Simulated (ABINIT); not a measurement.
# The band structure of CsHgF₃

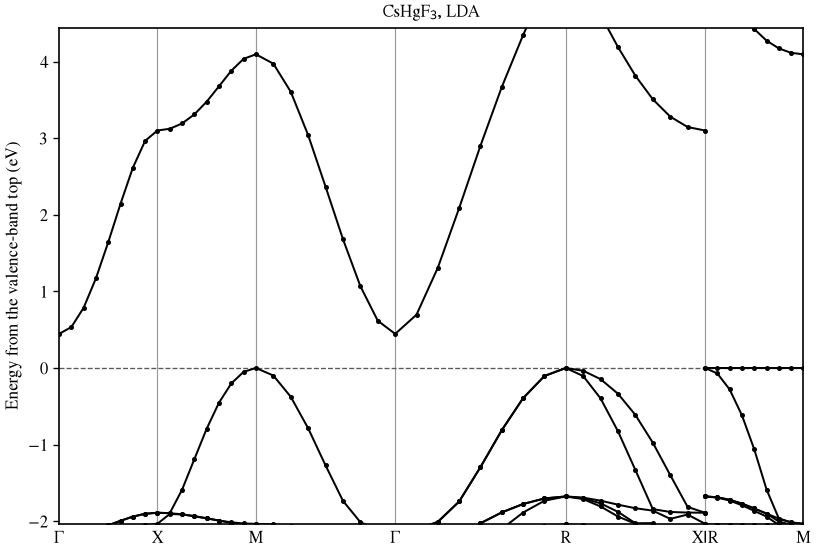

CsHgF₃ (space group Pm3̄m, No. 221), with a = 4.570 Å. The plot shows bands taken from an LDA calculation by ABINIT (a plane-wave cutoff of 980 eV). Dots are the computed points. Zero is the top of the valence band.

Along this path the valence-band top lies at M and R and the conduction-band bottom at Γ. The gap between them is 0.44 eV and indirect; the smallest vertical gap is 2.58 eV, at Γ. The run leaves out spin–orbit coupling, which for Hg splits and shifts bands noticeably.

Measured cost of this study's runs, whether or not they are used above (ABINIT, LDA, CsHgF3, 5 atoms, cutoff 36 Ha), all on 4 MPI ranks of Arm Neoverse V1, shared host:

| run | k-mesh | wall time |
| --- | --- | --- |
| SCF | 4×4×4 | 35 s |
| bands | – | 76 s |

Each time is that of one step. Some steps read the files of earlier runs, which need not all be listed here.
